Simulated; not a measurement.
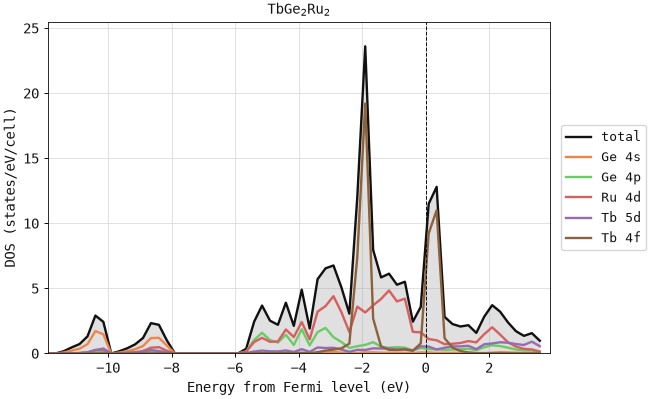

Source: calculation with the program.

Density of states. Energies are counted from the Fermi level. The partial curves are projected on Löwdin-orthogonalised atomic shells.

This input was run:

```
crystal:
  lattice:
    - [-2.08941313, 2.08941313, 4.89014742]
    - [2.08941313, -2.08941313, 4.89014742]
    - [2.08941313, 2.08941313, -4.89014742]
  atoms:
    - { symbol: Ru, position: [0.75, 0.25, 0.5] }
    - { symbol: Ru, position: [0.25, 0.75, 0.5] }
    - { symbol: Tb, position: [0.0, 0.0, 0.0] }
    - { symbol: Ge, position: [0.369, 0.369, 0.0] }
    - { symbol: Ge, position: [0.631, 0.631, 0.0] }
kpoints:
  mp_grid: { grid: [5, 5, 6], shift: [0.0, 0.0, 0.0] }
magnetization:
  spin_polarized: false
scf:
  occupations: { method: cold, width: 0.1746 }
  lower_state_search: "off"
  max_iter: 200
hamiltonian:
  pseudopotentials: { kind: paw }
  xc: r2scan
basis:
  ecutwfc: 500
  fft_grid_basis: typed
output:
  forces: true
  stress: true
  eigenvalues: true
  bader: true
  populations: true
  elf: true
  write_potential: true
  volumetric_format: npy
  dos:
    e_range: [-12, 8]
    de: 0.05
    projected: { site_lists: { Ge: [Ge], Ru: [Ru], Tb: [Tb] } }
checkpoint:
  read: saved_state
```

What is the density of states at the Fermi level?

Answer. It is a metal. The density of states at the Fermi level isn't well fixed here: it changes fast, and within 0.3 eV it runs from 2.9 to 13 per eV and cell.

Where is the tallest peak in the window, and which states make it?

Answer. The tallest peak in the window is at −1.9 eV; by projected weight it is Tb 4f (80 %) and Ru 4d (15 %).

The open f shell carries no moment in this run, so this isn't likely the ground state. This magnetic state lies 1156 meV an atom above the lowest one found. The atoms aren't at rest in this cell (largest force 0.3 eV/Å), so the relaxed material can differ. The cell is at 7 GPa in this functional. Spin-orbit coupling is left out, which matters for Tb.

Run time: the run behind this (5 atoms in its input) took 2.6 min on one thread (processor not recorded). The program was a development build.
